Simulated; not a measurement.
# La (Lanthanum) (100): surface energy and levels

Aim: for La (Lanthanum), compute energy, relaxation and work function or band edges of the (100) face.

Computed with an electronic-structure code (DFT PBE, scalar-relativistic, plane waves, PAW, unless a step's input says otherwise).

1 further run of the same task is left out (set aside as unsound or not needed).

## 1. The structure to begin with

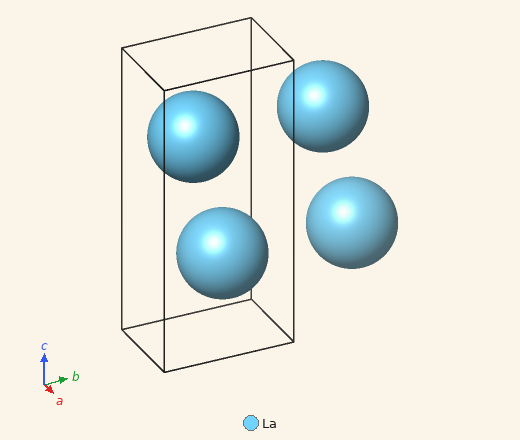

The starting structure, seen slightly off an axis (lanthanum blue). 1×2×1 cells are drawn.

As a file:

```
CELL_PARAMETERS angstrom
3.77129 0.00000 0.00000
-1.88565 3.26603 0.00000
0.00000 0.00000 6.10987
ATOMIC_POSITIONS crystal
La 0.33333 0.66667 0.25000
La 0.66667 0.33333 0.75000
```

This cell was relaxed beforehand with the same method: volume 37.63 Å³/atom, gap on the mesh none (metal).

## 2. The bulk in the cell of the plane

Contents of input.yaml:

```yaml
crystal:
  lattice:
    - [3.7712917871, 0.0, 0.0]
    - [0.0, 6.1098723939, 0.0]
    - [1.8856458935, 0.0, 3.2660344927]
  atoms:
    - { symbol: La, position: [0.3333333333, 0.75, 0.3333333333] }
    - { symbol: La, position: [0.6666666667, 0.25, 0.6666666667] }
basis:
  ecutwfc: 420
kpoints:
  mp_grid: { grid: [9, 6, 11] }
hamiltonian:
  xc: pbe
scf:
  occupations: { method: gaussian, width: 0.1 }
output:
  forces: true
  stress: true
  eigenvalues: true
```

Command:

```
dft run input.yaml --threads 1 --pin off --max-ram 2560MiB --backend cpu --events-out ev --progress --plain --runs-dir out
```

Standard output, cut to the lines that bear on the results:

```text
[...]
SCF converged after 6 iterations
Free energy (F): -12500.145854 eV
[...]
E sigma→0 (E₀):  -12500.135971 eV
Entropy (-TS):   -0.019765 eV (-9.882 meV/atom)
Fermi energy:    10.859407 eV
[...]
--- Forces (eV/Å), atoms counted from 1 ---
  atom   1  La     0.00289459    -0.00000000    -0.00147370
  atom   2  La    -0.00289459     0.00000000     0.00147370
[...]
--- Stress (GPa, compression-positive) ---
       -0.000702       0.000000       0.051559
        0.000000      -0.242233      -0.000000
        0.051559      -0.000000       0.003533
  P = ⅓ Tr σ = -0.0798 GPa (-0.798 kbar)
--- Band table (eV; the first three rows and the last of 200) ---
  k-point 0: bands = ["-22.0124", "-21.8210", "-6.3367", "-5.1885", "-5.1861", "-5.0109", "-5.0086", "-4.9817", "7.6499", "9.1180", "11.9102", "12.1712", "12.1715", "12.3027", "12.3794"]
[...]
```

Run time: 14 s. Hardware: 1 thread of Intel Xeon Platinum 8488C (Sapphire Rapids), shared host; peak memory 0.54 GiB.

The bulk reference has the slab's in-plane cell, mesh and smearing. Its energy with the smearing taken to zero: -6250.0680 eV/atom.

## 3. The (100) slab

Planes are indexed in the bulk's conventional cell (P6_3/mmc (No. 194)), a = 3.771 Å, b = 3.771 Å, c = 6.110 Å, α = 90.00°, β = 90.00°, γ = 120.00°.

The slab is a (100) slab, 4.4 Å thick as cut, with 15 Å of vacuum; its outer planes are La (top) and La (bottom).

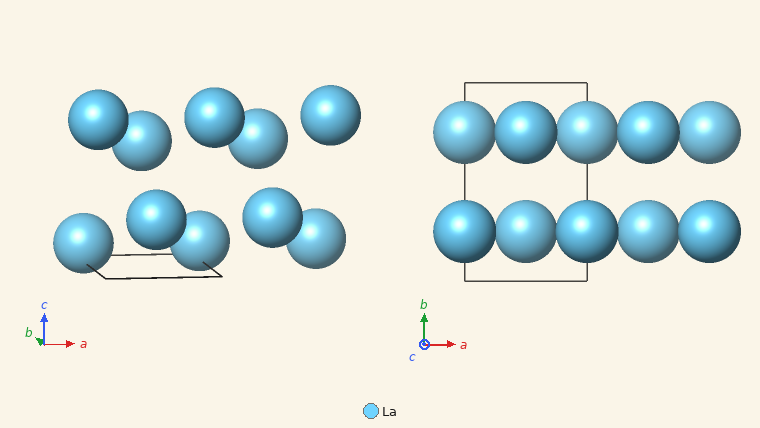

The slab as cut, seen from the side (left, normal up) and from above (right); lanthanum blue. 2×1 surface cells are drawn, with atoms on the cell's edges repeated; the outline under the slab is one cell, and the vacuum is left out.

## 4. The slab as cut, atoms at the bulk's places

The cell repeats along c, and a dipole correction in the vacuum removes the field between the copies.

Contents of input.yaml:

```yaml
crystal:
  lattice:
    - [3.7712917871, 0.0, 0.0]
    - [0.0, 6.1098723939, 0.0]
    - [0.0, 0.0, 19.3547126569]
  atoms:
    - { symbol: La, position: [0.0, 0.75, 0.3875025237] }
    - { symbol: La, position: [0.5, 0.25, 0.4437512618] }
    - { symbol: La, position: [0.5, 0.75, 0.5562487382] }
    - { symbol: La, position: [0.0, 0.25, 0.6124974763] }
basis:
  ecutwfc: 420
kpoints:
  mp_grid: { grid: [9, 6, 1] }
hamiltonian:
  xc: pbe
scf:
  occupations: { method: gaussian, width: 0.1 }
output:
  forces: true
  stress: true
  eigenvalues: true
  write_density: true
  write_potential: true
  elf: true
  volumetric_format: npy
efield:
  axis: 3
  dipole_correction: true
```

Command:

```
dft run input.yaml --threads 1 --pin off --max-ram 2560MiB --backend cpu --events-out ev --progress --plain --runs-dir out
```

Standard output, cut to the lines that bear on the results:

```text
Warning: RAYON_NUM_THREADS=1 ignored (pool sized by the plan → 1); use --threads N
[...]
Pseudopotentials: kind: paw
Pseudopotential: La, paw, valence charge 11, recommended cutoff 420 eV (normal), La.paw
Functional definition: PBE
[...]
Crystal: 4 atoms, lattice volume = 445.973 Å³
Basis set: ecut = 420 eV, 8729 PW (Γ), exchange–correlation on 54×90×270 points (8 copies of the dense FFT grid, shifted against one another)
Bands: 27, of which v1, the nominal top of the filled ones, is band 22 counted from 1 (21 counted from 0)
Symmetry: 4 space group operations
k-points: 20 of 54
[...]
SCF iter   1: F=—  HF=-24998.154977 eV  |F-HF|=—  |Δ(HF+E_count)|=         —  Δρ=2.26e-3  dr2=3.92e-2  ethr=1.77e-3  p=0.000 e·Å  D=2.86e-14 V/Å  ΔV_dip=-0.00 eV  dr2_dipole=1.54e-7  V_vac-E_F(+/−)=2.93/2.93 eV  ⟨swp⟩=9.4  Hψ=3390  notcnv=0
[...]
WARN: The output density's exchange-correlation potential varies sharply where the density is thin. Do not read a vacuum level from v_tot or v_xc, or from such a field of the output density. On a cell that repeats whose density bears no net charge and no dipole along the vacuum's axis use [...]
SCF converged after 8 iterations
Free energy (F): -24998.162541 eV
[...]
E sigma→0 (E₀):  -24998.143290 eV
Entropy (-TS):   -0.038503 eV (-9.626 meV/atom)
Fermi energy:    1.829914 eV
Dipole field:    D = -0.000000 V/Å  (p = -0.000001 e·Å, saw-weighted, corrected)
Work function:   Φ+ = 2.9474 eV   Φ− = 2.9475 eV
Levels:          The Fermi level and band energies are counted from a zero that moves with the ramp; work functions are not
[...]
--- Forces (eV/Å), atoms counted from 1 ---
  atom   1  La     0.00000000     0.00000000     0.26219315
  atom   2  La     0.00000000     0.00000000     0.27352788
  atom   3  La     0.00000000     0.00000000    -0.27352710
  atom   4  La     0.00000000     0.00000000    -0.26219405
[...]
--- Stress (GPa, compression-positive) ---
       -0.535266       0.000000       0.000000
        0.000000      -0.924004       0.000000
        0.000000       0.000000      -0.624009
  P = ⅓ Tr σ = -0.6944 GPa (-6.944 kbar)
--- Band table (eV; the first three rows and the last of 20) ---
[... band rows left out ...]
[...]
```

It took 40 s on 1 thread of Intel Xeon Platinum 8488C (Sapphire Rapids), shared host; peak memory 0.65 GiB.

From the log: work function 2.95 eV.

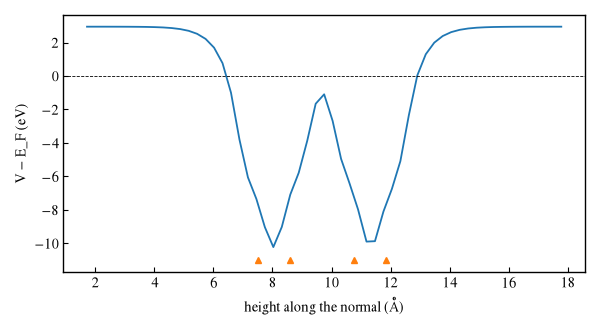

Plane-averaged electrostatic potential energy of an electron across the slab, counted from the Fermi level; triangles mark the atomic planes. The flat parts are the vacuum levels.

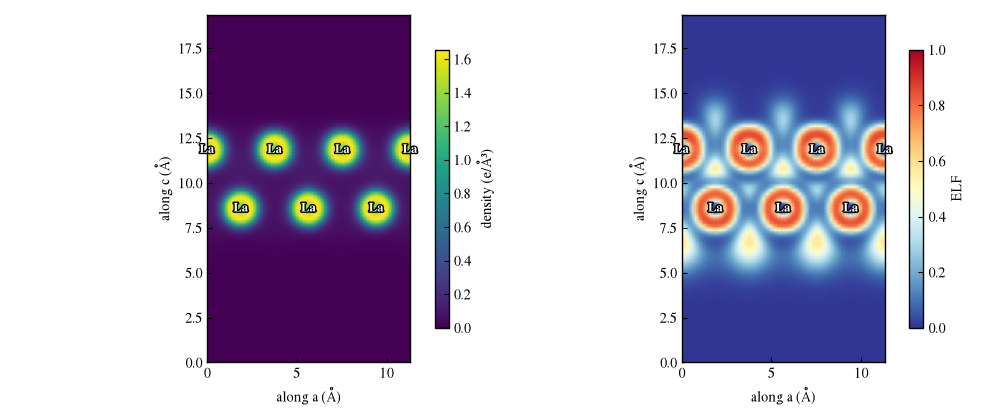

Density (left) and ELF (right) in a lattice plane of the grid's cell (edges 3.77 and 19.35 Å, at 0.250 of the third edge), which holds La. Only atoms in the plane are labelled. Both are smooth fields of the valence electrons: close to the nuclei they are not physical.

The highest ELF values outside the cores: 0.78 between the atoms, 2.6 Å from La; 0.59 outside the outer layer, 2.6 Å from La.

## 5. All atoms of the slab relaxed

Changes to input.yaml since step 4:

```diff
@@ -20,3 +20,2 @@
   forces: true
-  stress: true
   eigenvalues: true
@@ -26,2 +25,6 @@
   volumetric_format: npy
+relax:
+  adjacent_minimum: "off"
+  f_tol: 0.02
+  max_steps: 60
 efield:
```

Command:

```
dft run input.yaml --threads 1 --pin off --max-ram 2560MiB --backend cpu --events-out ev --progress --plain --runs-dir out
```

Standard output, cut to the lines that bear on the results:

```text
Warning: RAYON_NUM_THREADS=1 ignored (pool sized by the plan → 1); use --threads N
[...]
[... 3 set-up lines as earlier in the session ...]
[...]
Crystal: 4 atoms, lattice volume = 445.973 Å³
Basis set: ecut = 420 eV, 8729 PW (Γ), exchange–correlation on 54×90×270 points (8 copies of the dense FFT grid, shifted against one another)
Bands: 27, of which v1, the nominal top of the filled ones, is band 22 counted from 1 (21 counted from 0)
[... 1 set-up line as earlier in the session ...]
k-points: 20 of 54
[...]
SCF iter   1: F=—  HF=-24998.154977 eV  |F-HF|=—  |Δ(HF+E_count)|=         —  Δρ=2.26e-3  dr2=3.92e-2  ethr=1.77e-3  p=0.000 e·Å  D=2.63e-14 V/Å  ΔV_dip=-0.00 eV  dr2_dipole=1.56e-7  V_vac-E_F(+/−)=2.93/2.93 eV  ⟨swp⟩=9.4  Hψ=3390  notcnv=0
[...]
relax step   1: F+E_penalty+E_count = -24998.16254080 eV  Δ(F+E_penalty+E_count) = +0.000e0 eV  max|allowed force component| = 2.733e-1 eV/Å  Δτ_max = 0.0000 Å  (6 SCF iters, dr2 threshold 1.00e-5 eV, accepted)
[...]
WARN: The output density's exchange-correlation potential varies sharply where the density is thin. Do not read a vacuum level from v_tot or v_xc, or from such a field of the output density. On a cell that repeats whose density bears no net charge and no dipole along the vacuum's axis use [...]
SCF converged after 7 iterations
Free energy (F): -24998.215719 eV
[...]
E sigma→0 (E₀):  -24998.196586 eV
Entropy (-TS):   -0.038266 eV (-9.566 meV/atom)
Fermi energy:    1.829701 eV
Dipole field:    D = 0.000001 V/Å  (p = 0.000004 e·Å, saw-weighted, corrected)
Work function:   Φ+ = 2.9400 eV   Φ− = 2.9401 eV
Levels:          The Fermi level and band energies are counted from a zero that moves with the ramp; work functions are not
[...]
--- Forces (eV/Å), atoms counted from 1 ---
  atom   1  La     0.00000000     0.00000000    -0.01194059
  atom   2  La     0.00000000     0.00000000     0.00283420
  atom   3  La     0.00000000     0.00000000    -0.00282323
  atom   4  La     0.00000000     0.00000000     0.01192996
[...]
--- Band table (eV; the first three rows and the last of 20) ---
[... band rows left out ...]
[...]
--- Relaxed structure (3 steps of the walk, 3 accepted, 0 SCFs on fresh bases) ---
  F+E_penalty+E_count = -24998.21571871 eV   max|allowed force component| = 1.194e-2 eV/Å
  atoms:
    - { symbol: La, position: [0.0, 0.7500000000000001, 0.3934143913154681] }
    - { symbol: La, position: [0.5, 0.25, 0.44786965716506305] }
    - { symbol: La, position: [0.5, 0.7500000000000001, 0.5521302341291087] }
    - { symbol: La, position: [0.0, 0.25, 0.60658571739036] }
```

It took 2.1 min on 1 thread of Intel Xeon Platinum 8488C (Sapphire Rapids), shared host; peak memory 0.68 GiB.

Relaxation path:

| step | energy from step 1 (eV/cell) | largest force component (eV/Å) |
| --- | --- | --- |
| 1 | 0.0000 | 0.2733 |
| 2 | -0.0513 | 0.0659 |
| 3 | -0.0532 | 0.0119 |

Step 1 is the start.

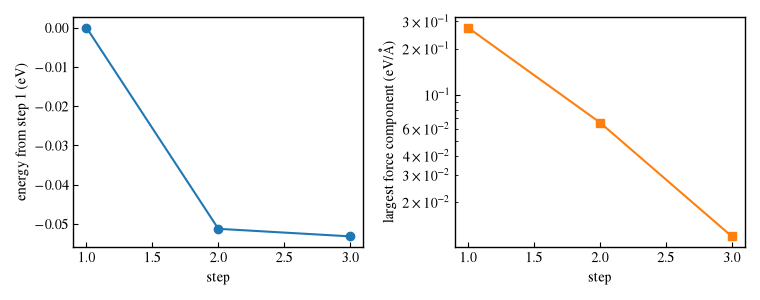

Energy and largest force along the relaxation.

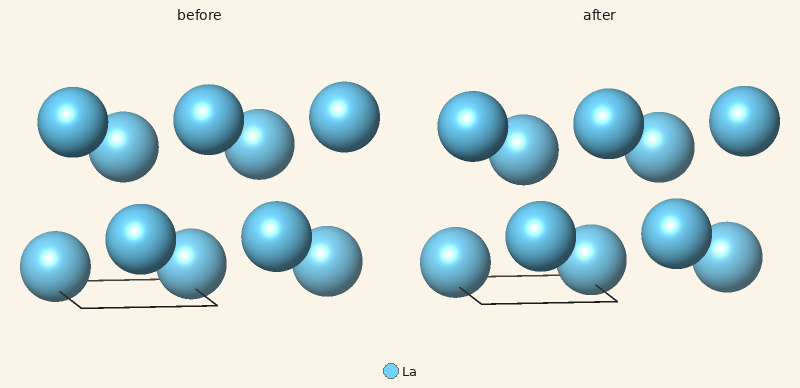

The structure before (left) and after (right) the relaxation, drawn at the same scale.

This gives work function 2.94 eV.

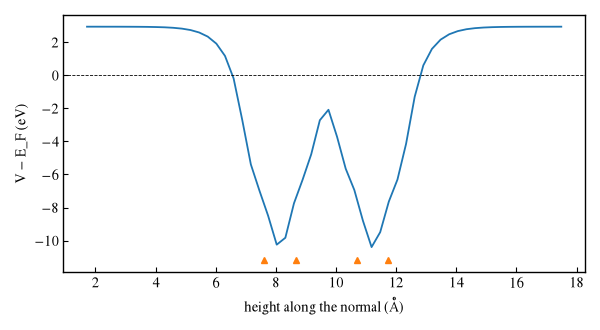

Plane-averaged electrostatic potential energy of an electron across the slab, counted from the Fermi level; triangles mark the atomic planes. The flat parts are the vacuum levels.

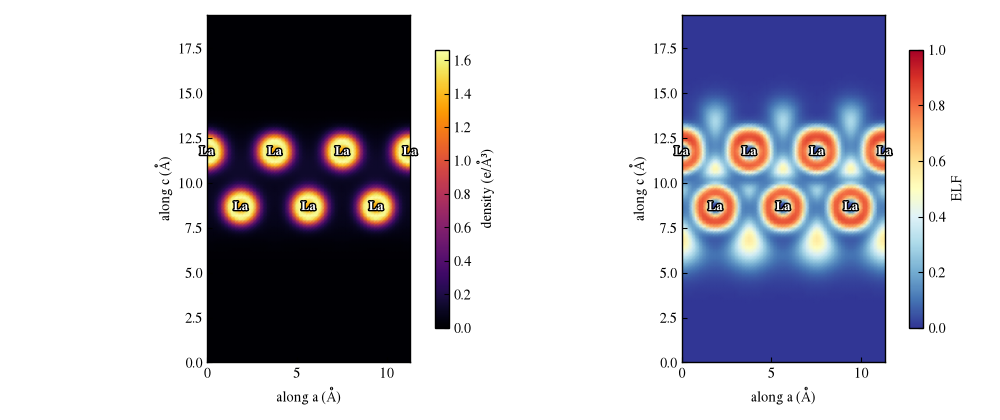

Density (left) and ELF (right) in a lattice plane of the grid's cell (edges 3.77 and 19.35 Å, at 0.250 of the third edge), which holds La. Only atoms in the plane are labelled. Both are smooth fields of the valence electrons: close to the nuclei they are not physical.

Outside the cores ELF peaks at 0.78 between the atoms, 2.5 Å from La; 0.58 outside the outer layer, 2.6 Å from La.

## 6. What the (100) slab gives

γ = (E_slab − N E_bulk) / (2A); here N = 4 and A = 23.04 Å².

|  | as cut | relaxed |
| --- | --- | --- |
| surface energy, mean of both faces | 0.74 J/m² | 0.72 J/m² |
| work function | 2.95 eV | 2.94 eV |
| dipole along +c (e·Å/cell) | 0.000 | 0.000 |

Spacings of the planes, from the bottom up:

```csv
plane,atoms,"spacing to the next, as cut (Å)",relaxed (Å),change (%),rumpling (Å)
1,La,1.089,1.054,-3.2,0.000
2,La,2.177,2.018,-7.3,0.000
3,La,1.089,1.054,-3.2,0.000
4,La,,,,0.000
```

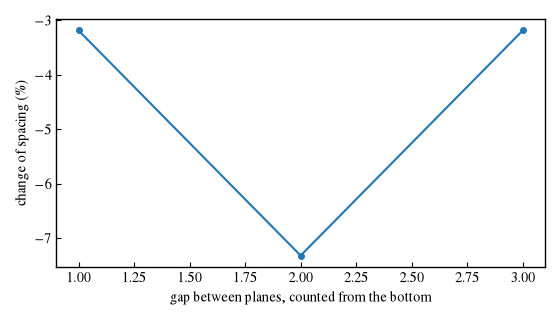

Change of each interlayer spacing on relaxation.

## 7. What came out

| quantity | value |
| --- | --- |
| surface energy, (100), cut with La on top | 0.72 J/m² |
| work function, (100), cut with La on top | 2.94 eV |

In words: The outermost spacing of (100) contracts by 3.2 %, and relaxation gains 0.019 J/m² a face. Another spacing, gap 2 from the bottom, changes more, by -7.3 %. Inner planes relax by over 3 % too, so the slab is too thin to hold a bulk-like region. Spin-orbit coupling is left out for La.
